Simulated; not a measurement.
Single-point calculation of LuAu$_{2}$

LuAu$_{2}$ (I4/mmm, 3 atoms in the cell), computed with DFT PBE, scalar-relativistic, plane waves, PAW, no spin polarisation.

The structure derives from a Materials Project entry. Figures and captions count atoms from 1; the log counts them from 0 in places.

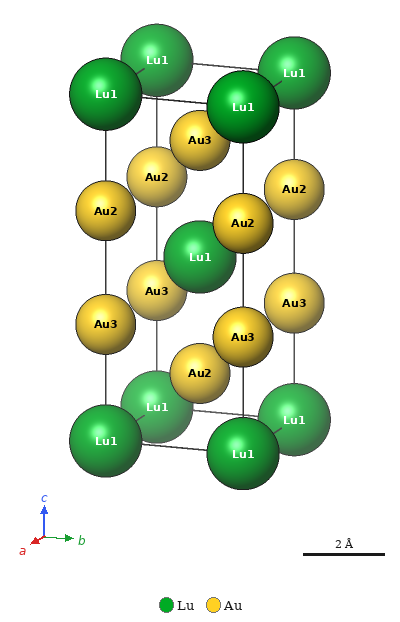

Fig. 1: The input geometry (spheres-only view of the cell 2 times as large as that of the calculation, set on its symmetry axes, seen slightly off an axis; atoms are numbered from 1 in the order of the input).

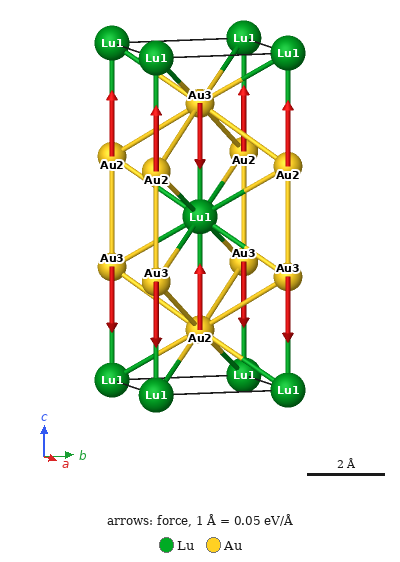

Fig. 2: Forces on the atoms as red arrows (ball-and-stick view of the cell 2 times as large as that of the calculation, set on its symmetry axes, seen slightly off an axis; atoms are numbered from 1 in the order of the input). The largest act on Au2, Au3 (0.09 eV/Å). The geometry is not a stationary point of this energy.

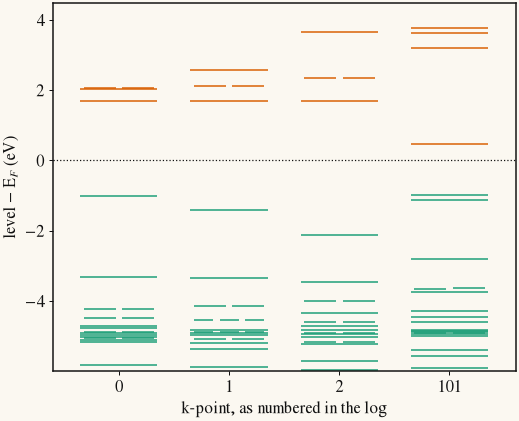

Fig. 3: Kohn–Sham levels near the Fermi level (dotted) at the few k-points that the log prints; levels within 0.02 eV of each other stand side by side. The system is metallic on the full mesh.

The input and output of the run follow.

### The input
```yaml
crystal:
  lattice:
    - [3.6449378, 0.0, 0.0]
    - [0.0, 3.6449378, 0.0]
    - [-1.8224689, -1.8224689, 4.44870618]
  atoms:
    - { symbol: Lu, position: [0.0, 0.0, 0.0] }
    - { symbol: Au, position: [0.66394201, 0.66394201, 0.32788402] }
    - { symbol: Au, position: [0.33605799, 0.33605799, 0.67211598] }
basis:
  ecutwfc: 500
  fft_grid_basis: typed
kpoints:
  mp_grid: { grid: [10, 10, 10] }
hamiltonian:
  xc: pbe
  pseudopotentials: { kind: paw }
scf:
  occupations: { method: gaussian, width: 0.05 }
  n_extra_bands: 6
output:
  forces: true
  stress: false
  eigenvalues: true
  bader: false
  write_density: false
  volumetric_format: npy
  band_densities:
    - { e_range: [-0.25, 0.25] }
    - { e_range: [-1.2, 0.0] }
    - { e_range: [0.0, 1.2] }
    - { e_range: [-8.81, -5.86] }
    - { e_range: [-5.86, -2.93] }
    - { e_range: [-27.01, -26.76] }
  dos:
    e_range: [-30, 8]
    de: 0.02
    method: { smearing: { sigma: 0.03, scheme: gaussian } }
    projected: { site_lists: { Au: [Au], Lu: [Lu] } }
checkpoint:
  read: start.run
  write: ck
  compress: false
  write_wavefunctions: false
  write_every: 100000
```

Launched with:
```bash
dft run input.yaml --threads 1 --pin off --max-ram 2560MiB --backend cpu --events-out ev --progress --plain --runs-dir out
```

### Log
```
Lu: projections on atomic orbitals take those of the free atom [Kr 4d10] 4f14 5s2 5p6 5d1 6s2, of charge +0.00 (hamiltonian.pseudopotentials.projection_atoms); the dataset's partial waves leave at most 5.1e-5 of an orbital's norm unspanned inside its sphere
scf.n_extra_bands = 6 over 32 filled bands (N_el = 63.0): the run solves 38 bands
Engine: dft, aarch64-unknown-linux-gnu
Pseudopotentials: kind: paw
Pseudopotential: Lu, paw, valence charge 25, recommended cutoff 420 eV (normal), Lu.paw
Pseudopotential: Au, paw, valence charge 19, recommended cutoff 420 eV (normal), Au.paw
Functional definition: PBE
  parameter kappa = 0.804
  parameter beta = 0.06672455060314922
  exchange = pbe_x(kappa = kappa, mu = beta*pi^2/3)
  correlation = pbe_c(beta = beta)
Crystal: 3 atoms, lattice volume = 59.104 Å³
Basis set: ecut = 500 eV, 1493 PW (Γ), exchange–correlation on 54×54×80 points (8 copies of the dense FFT grid, shifted against one another)
Bands: 38, of which v1, the nominal top of the filled ones, is band 32 counted from 1 (31 counted from 0)
Symmetry: 16 space group operations
Space group: I4/mmm (ITA 139), of the structure as read, at distance tolerance 3.9e-5 Å
k-points: 102 of 1000
Non-local potential: Lu, projectors of the file, l = 0: 3, l = 1: 2, l = 2: 2, l = 3: 3
Non-local potential: Au, projectors of the file, l = 0: 3, l = 1: 2, l = 2: 2, l = 3: 1
PAW form: soft (Blöchl's): semilocal exchange-correlation on the pseudo side does not see the compensation charge
PAW one-centre angular grid: Lu, 590 points (default); XC on 64 Gauss nodes
PAW one-centre angular grid: Au, 590 points (default); XC on 64 Gauss nodes
Initial density: read from a saved state, or passed on in memory by an earlier SCF of this step, an earlier step, the calling program or the single point that the run made first
Stability of the state it starts from, as read at its close in the unpolarized treatment: not read negative (Ritz values of 1 − χ₀K, real part plus size of imaginary part, from 1.1 to 1.3, by its mixing steps under the symmetry group of the SCF that read it)
Initial wavefunctions: pseudopotential atomic-orbital guess
Functional: x = pbe(κ = 0.804, μ = 0.2195149727645171), c = pbe(β = 0.06672455060314922)
iter 1 solved again at ethr=6.19e-9 eV; its pass at ethr=3.10e-3 eV (dr2=3.90e-6 eV) is discarded
SCF iter   1: F=—  HF=-41033.642593 eV  |F-HF|=—  |Δ(HF+E_count)|=         —  Δρ=4.35e-6  dr2=7.57e-9  ethr=6.19e-9  ⟨swp⟩=5.0  Hψ=34377  notcnv=0
preconditioner: auto → Resta (q_TF=auto, 2.757 Å⁻¹)  ε∞=8.9  [insulator: Δε(μ)=0.071 eV  Ē_g=11.509 eV  σ=0.050 eV  W_gap=0.64  n_scr=22 (ndim 8)  ℏωp=32.4 eV  f_vac=0.000  D(μ)=0.92/eV (n_scr^D=2)  ε∞_Penn≈8.9]
SCF iter   2: F=-41033.642592 eV  HF=-41033.642592 eV  |F-HF|=3.32e-9  |Δ(HF+E_count)|=   1.45e-6  Δρ=3.60e-6  dr2=5.92e-9  ethr=1.20e-11  ⟨swp⟩=8.4  Hψ=22148  notcnv=0
SCF 1 converged in 2 iterations: F = -41033.642592 eV  dr2 = 5.92e-9
  greatest PAW one-centre occupation: 1.000 electrons in one spin orbital (limit 2), on the Au atom at site 2 (counted from 0), in its partial waves of l = 0
SCF converged after 2 iterations
Free energy (F): -41033.642592 eV
Harris-Foulkes:  -41033.642592 eV  (|F-HF|=3.32e-9)
Internal energy: -41033.641442 eV  (E = F + TS)
E sigma→0 (E₀):  -41033.642017 eV
Entropy (-TS):   -0.001150 eV (-0.383 meV/atom)
Fermi energy:    18.952427 eV
--- Per-component energies (eV) ---
  E_band       = -371.817792
  E_kinetic    = 1630.443234
  E_local      = -9784.401559  (includes V_loc(G=0)·N_el)
  E_nonlocal   = 719.134313
  E_hartree    = 4122.117227
  E_xc         = -677.359141
  E_vxc        = -812.933532  (∫ρ·V_xc dr)
  E_paw        = -26785.372954  (= ΣΔE_a)
  E_vpaw       = -368.301491  (= ΣTr[D̂ρ^β])
  E_aug_tail   = 0.001418  (compensation charges beyond the density's cutoff)
  E_ewald      = -10258.203979
  E_smearing   = -0.001150  (= −TS)
  E_closure    = 0.000000  (closes the sum)
  Σ components = -41033.642592   (vs F -41033.642592, Δ=0.00e0)
--- Forces (eV/Å), atoms counted from 1 ---
  atom   1  Lu    -0.00000000     0.00000000     0.00000000
  atom   2  Au     0.00000000     0.00000000     0.08794799
  atom   3  Au    -0.00000000     0.00000000    -0.08794799
  max |Σ_I F_I| component: 1.26e-29 eV/Å
--- Band table (eV; the first three rows and the last of 102) ---
  k-point 0: bands = ["-87.0521", "-87.0461", "-38.5300", "-38.4720", "-38.4720", "-38.4508", "-38.4309", "-38.4309", "-37.1963", "-7.9226", "-7.8542", "-7.8542", "10.1630", "13.1257", "13.7838", "13.8368", "13.8950", "13.8950", "13.9213", "13.9786", "14.0274", "14.0679", "14.0679", "14.1830", "14.2344", "14.4680", "14.4680", "14.7178", "14.7178", "15.6312", "17.9449", "20.6396", "20.9743", "21.0054", "21.0054", "23.9648", "26.6376", "28.2216"]
  k-point 1: bands = ["-87.0519", "-87.0462", "-38.5284", "-38.4724", "-38.4724", "-38.4528", "-38.4304", "-38.4304", "-37.1958", "-7.9241", "-7.8541", "-7.8541", "10.2731", "13.0840", "13.5819", "13.7604", "13.8713", "13.8713", "13.9872", "14.0268", "14.0588", "14.0588", "14.0751", "14.1248", "14.4002", "14.4070", "14.4070", "14.8135", "14.8135", "15.5978", "17.5383", "20.6370", "21.0770", "21.0770", "21.5325", "23.9726", "26.0879", "27.9413"]
  k-point 2: bands = ["-87.0516", "-87.0466", "-38.5237", "-38.4736", "-38.4736", "-38.4584", "-38.4293", "-38.4293", "-37.1948", "-7.9279", "-7.8536", "-7.8536", "10.5937", "12.9852", "13.2518", "13.7225", "13.7983", "13.7983", "13.9264", "14.0018", "14.0493", "14.0493", "14.1357", "14.2286", "14.3451", "14.3451", "14.6149", "14.9583", "14.9583", "15.5044", "16.8239", "20.6301", "21.3086", "21.3086", "22.6105", "23.9929", "25.3966", "26.7073"]
  k-point 101: bands = ["-87.0498", "-87.0481", "-38.5146", "-38.4858", "-38.4843", "-38.4645", "-38.4285", "-38.4270", "-37.1868", "-8.0013", "-8.0006", "-7.8958", "12.6556", "13.0517", "13.3974", "13.5428", "13.9651", "14.0034", "14.0412", "14.0431", "14.0725", "14.0966", "14.1186", "14.3398", "14.5035", "14.6577", "15.2042", "15.2904", "15.3081", "16.1369", "17.8291", "17.9593", "19.4229", "22.1660", "22.5823", "22.7139", "24.6908", "24.9658"]
--- Band densities, each state counted as filled ---
  window                                       electrons  max residual (eV)  cut levels
  e_range: [-0.25, 0.25]                        0.432000             3.8e-4           0
  e_range: [-1.2, 0]                            1.306000             2.1e-6           0
  e_range: [0, 1.2]                             1.004000             4.5e-4           0
  e_range: [-8.81, -5.86]                       3.982000             2.3e-6           0
  e_range: [-5.86, -2.93]                      31.702000             2.3e-6           0
  e_range: [-27.01, -26.76]                     6.000000             2.4e-6           0
```

### Summary

```csv
quantity,value
outcome,converged
space group (tolerance 0.01 Å),I4/mmm (139)
electrons treated,63
free energy,−41033.6426 eV
Fermi energy,18.952 eV
gap on the k-point mesh,none (metallic)
largest force (length of the vector),0.088 eV/Å
hardware,"1 thread of Arm Neoverse N1, 98 GiB of memory available, shared host"
wall time,29 s
peak memory,0.47 GiB
```

Spin–orbit coupling is left out, which matters for Au.
